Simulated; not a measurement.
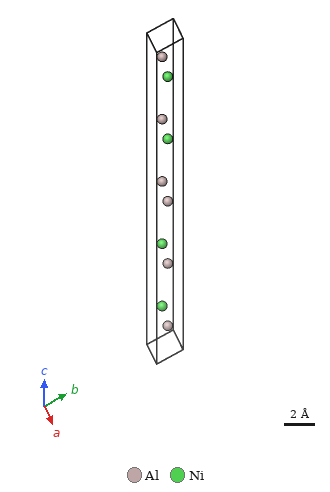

**Figure 1.** The structure as given in the input (ball-and-stick view of the cell of the calculation, seen at an oblique angle).

# Geometry relaxation of Al3Ni2 (part 1 of 3)

The run: geometry relaxation of Al3Ni2 (P6₃/mmc, 10 atoms in the cell). Method and program: DFT PBE, scalar-relativistic, plane waves, PAW, spin-polarised.

The structure was made by a generator, so it may or may not be a known phase.

Output:
```
Engine: dft, x86_64-unknown-linux-gnu
Pseudopotentials: kind: paw
Pseudopotential: Al, paw, valence charge 3, recommended cutoff 420 eV (normal), Al.paw
Pseudopotential: Ni, paw, valence charge 18, recommended cutoff 420 eV (normal), Ni.paw
Functional definition: PBE
  parameter kappa = 0.804
  parameter beta = 0.06672455060314922
  exchange = pbe_x(kappa = kappa, mu = beta*pi^2/3)
  correlation = pbe_c(beta = beta)
Crystal: 10 atoms, lattice volume = 133.914 Å³
Basis set: ecut = 420 eV, 2573 PW (Γ), exchange–correlation on 36×36×360 points (8 copies of the dense FFT grid, shifted against one another)
Bands: 59, of which v1, the nominal top of the filled ones, is band 45 counted from 1 (44 counted from 0)
Symmetry: 24 space group operations
Space group: P63/mmc (ITA 194), of the structure as read, at distance tolerance 5.1e-5 Å
Magnetic group: BNS 194.263 (UNI 1493), of the structure as read, at distance tolerance 5.1e-5 Å
k-points: 7 of 36
Non-local potential: Al, projectors of the file, l = 0: 2, l = 1: 2, l = 2: 1
Non-local potential: Ni, projectors of the file, l = 0: 3, l = 1: 2, l = 2: 3, l = 3: 1
PAW form: soft (Blöchl's): semilocal exchange-correlation on the pseudo side does not see the compensation charge
PAW one-centre angular grid: Al, 110 points (default); XC on 64 Gauss nodes
PAW one-centre angular grid: Ni, 590 points (default); XC on 64 Gauss nodes
Initial density: superposition of atomic densities (chi_scale 0.1, normalization cell)
Starting moments: Σ|m| = 8 μB on 4 of 10 sites
Initial wavefunctions: pseudopotential atomic-orbital guess
Functional: x = pbe(κ = 0.804, μ = 0.2195149727645171), c = pbe(β = 0.06672455060314922)
SCF iter   1: F=—  HF=-26581.576103 eV  |F-HF|=—  |Δ(HF+E_count)|=         —  Δρ=1.63e-1 (↑6.60e-2 ↓1.63e-1)  dr2=1.64e1  dr2_m=1.57e1  M=2.043 μB ∫|m|=2.733 μB  β_m=0.30  ethr=3.10e-3  ⟨swp⟩=9.3  Hψ=3498  notcnv=0  defer=4
preconditioner: auto → Kerker (q_TF=auto, 2.553 Å⁻¹)  [metal: Δε(μ)=0.005 eV  Ē_g=7.248 eV  σ=0.100 eV  W_gap=0.03  n_scr=20 (ndim 8)  ℏωp=24.4 eV  f_vac=0.000  D(μ)=5.67/eV (n_scr^D=20)]
spin=Collinear: Kerker preconditioning applied to the charge; magnetization (m = ρ↑ − ρ↓) channel mixes plain (no charge-response kernel on spin).
SCF iter   2: F=—  HF=-26581.423893 eV  |F-HF|=—  |Δ(HF+E_count)|=   1.52e-1  Δρ=1.02e-1 (↑1.02e-1 ↓3.22e-2)  dr2=1.10e1  dr2_m=4.57e0  M=4.234 μB ∫|m|=4.887 μB  β_m=0.30  ethr=3.10e-3  ⟨swp⟩=3.3  Hψ=1578  notcnv=0  defer=90
SCF iter   3: F=—  HF=-26580.642335 eV  |F-HF|=—  |Δ(HF+E_count)|=   7.82e-1  Δρ=9.93e-2 (↑8.13e-2 ↓9.93e-2)  dr2=1.46e0  dr2_m=9.78e0  M=3.119 μB ∫|m|=3.868 μB  β_m=0.30  ethr=3.10e-3  ⟨swp⟩=2.1  Hψ=1342  notcnv=0  defer=85
Mixer restart at iter 3: flushing history
spin-set hold released at iteration 3 (the charge has settled, or the pull on large starting moments outlasts its swing): the magnetisation degrees of freedom join the quasi-Newton model from the next iteration; the mixer history was flushed
SCF iter   4: F=—  HF=-26581.103938 eV  |F-HF|=—  |Δ(HF+E_count)|=   4.62e-1  Δρ=7.74e-2 (↑7.02e-2 ↓7.74e-2)  dr2=8.21e-1  dr2_m=6.56e0  M=2.572 μB ∫|m|=3.426 μB  β_m=0.52  ethr=1.62e-3  ⟨swp⟩=2.0  Hψ=877  notcnv=0  defer=86
SCF iter   5: F=—  HF=-26582.334284 eV  |F-HF|=—  |Δ(HF+E_count)|=    1.23e0  Δρ=5.89e-2 (↑9.68e-3 ↓5.89e-2)  dr2=8.18e0  dr2_m=7.75e-1  M=1.142 μB ∫|m|=1.726 μB  β_m=0.49  ethr=9.12e-4  ⟨swp⟩=2.9  Hψ=1405  notcnv=0  defer=88
SCF iter   6: F=—  HF=-26581.923767 eV  |F-HF|=—  |Δ(HF+E_count)|=   4.11e-1  Δρ=1.75e-2 (↑1.75e-2 ↓1.19e-2)  dr2=5.15e-1  dr2_m=5.73e-2  M=0.620 μB ∫|m|=1.090 μB  β_m=0.69  ethr=9.12e-4  ⟨swp⟩=3.1  Hψ=1456  notcnv=0  defer=80
SCF iter   7: F=—  HF=-26581.924881 eV  |F-HF|=—  |Δ(HF+E_count)|=   1.11e-3  Δρ=6.84e-3 (↑6.84e-3 ↓2.38e-3)  dr2=2.07e-2  dr2_m=2.41e-2  M=0.541 μB ∫|m|=0.749 μB  β_m=0.81  ethr=5.72e-4  ⟨swp⟩=2.0  Hψ=1110  notcnv=0  defer=80
SCF iter   8: F=—  HF=-26581.939103 eV  |F-HF|=—  |Δ(HF+E_count)|=   1.42e-2  Δρ=5.37e-3 (↑5.37e-3 ↓1.98e-3)  dr2=8.22e-2  dr2_m=5.54e-3  M=0.380 μB ∫|m|=0.464 μB  β_m=0.81  ethr=2.30e-5  ⟨swp⟩=2.1  Hψ=1296  notcnv=0  defer=80
SCF iter   9: F=—  HF=-26581.937811 eV  |F-HF|=—  |Δ(HF+E_count)|=   1.29e-3  Δρ=1.02e-3 (↑9.79e-4 ↓1.02e-3)  dr2=9.52e-3  dr2_m=1.23e-4  M=0.278 μB ∫|m|=0.296 μB  β_m=0.75  ethr=2.30e-5  ⟨swp⟩=1.5  Hψ=921  notcnv=0  defer=80
SCF iter  10: F=—  HF=-26581.937470 eV  |F-HF|=—  |Δ(HF+E_count)|=   3.42e-4  Δρ=6.15e-4 (↑6.15e-4 ↓2.16e-4)  dr2=8.24e-4  dr2_m=1.59e-4  M=0.252 μB ∫|m|=0.269 μB  β_m=0.88  ethr=1.06e-5  ⟨swp⟩=1.0  Hψ=776  notcnv=0  defer=80
SCF iter  11: F=—  HF=-26581.937734 eV  |F-HF|=—  |Δ(HF+E_count)|=   2.65e-4  Δρ=5.55e-4 (↑5.55e-4 ↓4.36e-4)  dr2=1.38e-3  dr2_m=2.68e-5  M=0.194 μB ∫|m|=0.199 μB  β_m=0.88  ethr=9.16e-7  ⟨swp⟩=1.9  Hψ=1011  notcnv=0  defer=80
SCF iter  12: F=—  HF=-26581.937750 eV  |F-HF|=—  |Δ(HF+E_count)|=   1.58e-5  Δρ=1.22e-4 (↑1.11e-4 ↓1.22e-4)  dr2=4.20e-5  dr2_m=1.16e-5  M=0.157 μB ∫|m|=0.160 μB  β_m=0.94  ethr=9.16e-7  ⟨swp⟩=1.7  Hψ=899  notcnv=0  defer=80
SCF iter  13: F=—  HF=-26581.937720 eV  |F-HF|=—  |Δ(HF+E_count)|=   3.00e-5  Δρ=1.42e-4 (↑6.21e-5 ↓1.42e-4)  dr2=2.46e-5  dr2_m=9.67e-6  M=0.117 μB ∫|m|=0.121 μB  β_m=0.97  ethr=4.66e-8  ⟨swp⟩=2.0  Hψ=1167  notcnv=0  defer=80
SCF iter  14: F=—  HF=-26581.937788 eV  |F-HF|=—  |Δ(HF+E_count)|=   6.80e-5  Δρ=1.11e-4 (↑7.18e-5 ↓1.11e-4)  dr2=4.50e-5  dr2_m=1.21e-6  M=0.048 μB ∫|m|=0.049 μB  β_m=0.76  ethr=2.73e-8  ⟨swp⟩=2.0  Hψ=1250  notcnv=0  defer=80
SCF iter  15: F=—  HF=-26581.937796 eV  |F-HF|=—  |Δ(HF+E_count)|=   8.18e-6  Δρ=1.23e-5 (↑1.23e-5 ↓8.94e-6)  dr2=6.02e-6  dr2_m=5.44e-8  M=0.007 μB ∫|m|=0.008 μB  β_m=0.88  ethr=2.73e-8  ⟨swp⟩=2.1  Hψ=1204  notcnv=0  defer=80
SCF iter  16: F=—  HF=-26581.937797 eV  |F-HF|=—  |Δ(HF+E_count)|=   2.44e-7  Δρ=2.60e-5 (↑2.47e-5 ↓2.60e-5)  dr2=6.98e-6  dr2_m=1.07e-8  M=-0.003 μB ∫|m|=0.004 μB  β_m=0.88  ethr=6.69e-9  ⟨swp⟩=2.0  Hψ=1117  notcnv=0  defer=80
SCF iter  17: F=—  HF=-26581.937796 eV  |F-HF|=—  |Δ(HF+E_count)|=   2.58e-7  Δρ=5.57e-6 (↑5.57e-6 ↓2.91e-6)  dr2=1.79e-7  dr2_m=1.13e-8  M=-0.005 μB ∫|m|=0.005 μB  β_m=0.93  ethr=6.69e-9  ⟨swp⟩=1.0  Hψ=746  notcnv=0  defer=80
iter 18 did not close the SCF: its close was put off for a magnetic moment that had not settled (scf_convergence_deferred on its scf_iter line)
SCF iter  18: F=-26581.937796 eV  HF=-26581.937796 eV  |F-HF|=3.68e-8  |Δ(HF+E_count)|=   8.87e-8  Δρ=2.90e-6 (↑1.96e-6 ↓2.90e-6)  dr2=3.75e-8  dr2_m=5.92e-10  M=-0.001 μB ∫|m|=0.001 μB  β_m=0.85  ethr=1.11e-10  ⟨swp⟩=12.3  Hψ=3268  notcnv=0
SCF iter  19: F=-26581.937796 eV  HF=-26581.937796 eV  |F-HF|=9.50e-10  |Δ(HF+E_count)|=   2.54e-9  Δρ=3.65e-7 (↑2.86e-7 ↓3.65e-7)  dr2=1.03e-9  dr2_m=1.57e-11  M=-0.000 μB ∫|m|=0.000 μB  ethr=4.17e-11  ⟨swp⟩=2.0  Hψ=2236  notcnv=0
WARN: the starting moments were not kept: the SCF closed with an absolute magnetisation of 5.4e-5 μB, where they sum to 8 μB in size (4 sites). That is at most 0.1 of that sum. Measured as dr2_m measures the in/out step, that magnetisation stands 4.5e-10 eV from none, at or under the dr2_threshold of 1.0e-7 eV: it is no larger than a step whose dr2_m would equal this threshold. The system may hold no moment; this SCF shows only that its start led to no more than that. To try another start: raise the starting moments (crystal.atoms[].spin, magnetization.per_species, magnetization.initial_magnetization, or on a non-collinear deck that types none of these the spinor_matrix: blocks that start its atoms; where the total moment is fixed, keep their sum and leave initial_magnetization as it is; typed ones take the place of any that the run laid by itself, positive ones on a crystal's lanthanoids without a Hubbard term where scf.initial_density.shell_occupations: [] is typed) or, if the notice of its spin-set hold's release reads "site moments contracting" or "site moments show no strong build", lengthen the hold (scf.mixing.spin_hold: { on: { confirm: 4 } }). Each may lead to a state that holds a moment. A second SCF, from the converged charge density, with the starting moments and any scf.initial_density.shell_occupations laid on it anew, would have followed, and was not run: the deck does not ask for one (magnetization.retry_lost_moments is false, the default). To let it run, set magnetization.retry_lost_moments: true and run the deck again, where that key's refused combinations let it; where memory then withholds it, that run's warning says so.
SCF 1 converged in 19 iterations: F = -26581.937796 eV  dr2 = 1.03e-9
  greatest PAW one-centre occupation: 1.001 electrons in one spin orbital (limit 2), on the Ni atom at site 8 (counted from 0), in its partial waves of l = 1
relax step   1: F+E_penalty+E_count = -26581.93779644 eV  Δ(F+E_penalty+E_count) = +0.000e0 eV  max|allowed force component| = 9.101e-1 eV/Å  Δτ_max = 0.0000 Å  P = +9.258 GPa  Ω = 133.914 Å³  (19 SCF iters, dr2 threshold 1.00e-7 eV, accepted)
Crystal: 10 atoms, lattice volume = 134.013 Å³
Basis set: ecut = 420 eV, 2689 PW (Γ), exchange–correlation on 36×36×360 points (8 copies of the dense FFT grid, shifted against one another)
Initial density: handed on by an earlier stage of this run
Starting moments: Σ|m| = 8 μB on 4 of 10 sites; this step starts from the density that it was given
Initial wavefunctions: those handed on with the density
iter 1 solved again at ethr=1.81e-3 eV; its pass at ethr=3.10e-3 eV (dr2=1.63e0 eV) is discarded
```

The PBE cell relaxation behind this (10 atoms in its input) needed 71 s on one thread of Intel Xeon 6975P-C (Granite Rapids), with a peak memory of 0.53 GiB. Launch command: `dft run input.yaml --threads 1 --pin off --max-ram 2560MiB --backend cpu --events-out ev --progress --plain --runs-dir out`. The host was shared, and the program was a development build.
